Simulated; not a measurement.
# Infrared lines of KI

KI, cubic, space group Pm3̄m (No. 221); a = 4.124 Å. Zone-centre modes computed with LDA by density-functional perturbation theory on 2 × 2 × 2 wavevectors (a plane-wave cutoff of 980 eV and 6 × 6 × 6 k-points). Each line is drawn with a width of 4 cm⁻¹, chosen for the plot; the lines are those of transverse modes, and the longitudinal ones of polar modes lie higher.

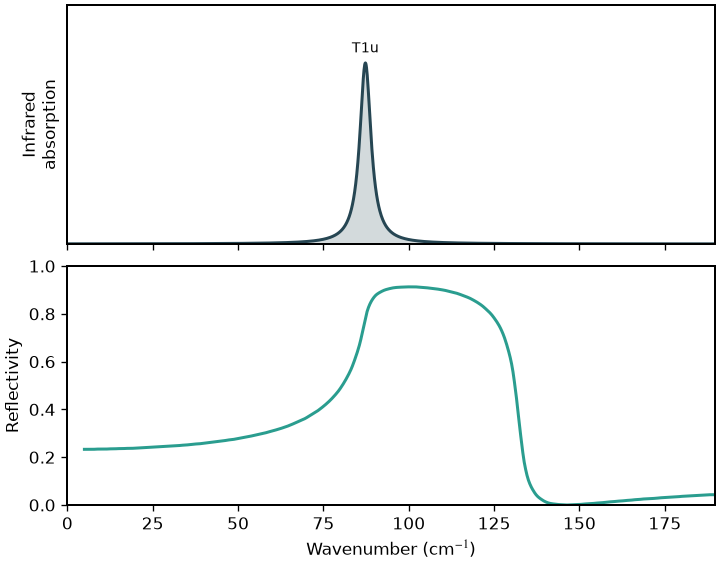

With two atoms in the primitive cell there are 3 optical modes. The two transverse ones lie at 87.3 cm⁻¹; the longitudinal one is lifted by its electric field. The vibrations raise the dielectric constant from 3.57 (electrons alone) to 8.20. By the Lyddane–Sachs–Teller relation the longitudinal partner of the single infrared mode then lies at 132 cm⁻¹. More than 80 % of the light is reflected from about 90 to 125 cm⁻¹: the reststrahlen band. The reflectivity treats each mode as an oscillator whose damping is assumed to be 2 % of its frequency.

KI normally takes another structure (Fm3̄m).

Run time: 43 s on 4 threads of Arm Neoverse V2, shared host (DFPT phonons, LDA, KI, 2 atoms, k-mesh 6×6×6, cutoff 979.6 eV, q-mesh 2×2×2).
